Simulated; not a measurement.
# How the field shapes the ¹⁷O line of CaH₂O₂

Portlandite (CaH₂O₂) in the trigonal space group P3̄m1. The field gradients at the nuclei come from a PBEsol calculation by the program. ¹⁷O has spin 5/2. Drawn is its central transition under fast spinning, to second order in the quadrupolar coupling, with 3.6 ppm of broadening; dotted lines mark the isotropic shift.

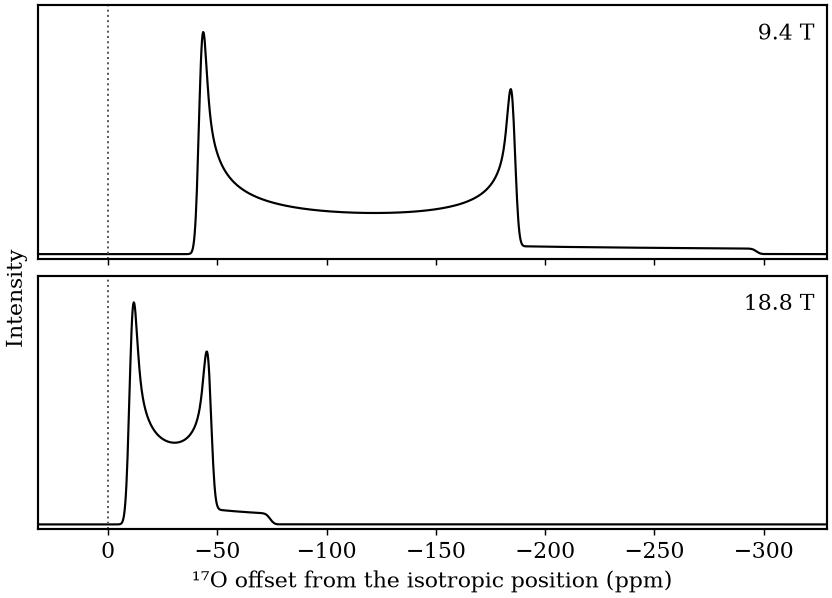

| site | neighbours | atoms in the computed cell | C_Q (MHz) | η |
| --- | --- | --- | --- | --- |
| O | the oxygen of a hydroxyl group | 2 | 7.63 | 0.00 |

One site gives one such line: its steps and horns come from crystallites in all orientations, not from several sites. The second-order effect pulls the line to the right of its isotropic position, the centre of gravity of O by 118.7 ppm at 9.4 T and by 29.7 ppm at 18.8 T. In ppm it falls with the square of the field, so the line also narrows by the same factor, 4.0.

Measured cost: 0.9 s on 4 threads of Arm Neoverse V2, shared host (SCF and fields at the nuclei, PBEsol, CaH2O2, 5 atoms, k-mesh 6×6×4, cutoff 420 eV).
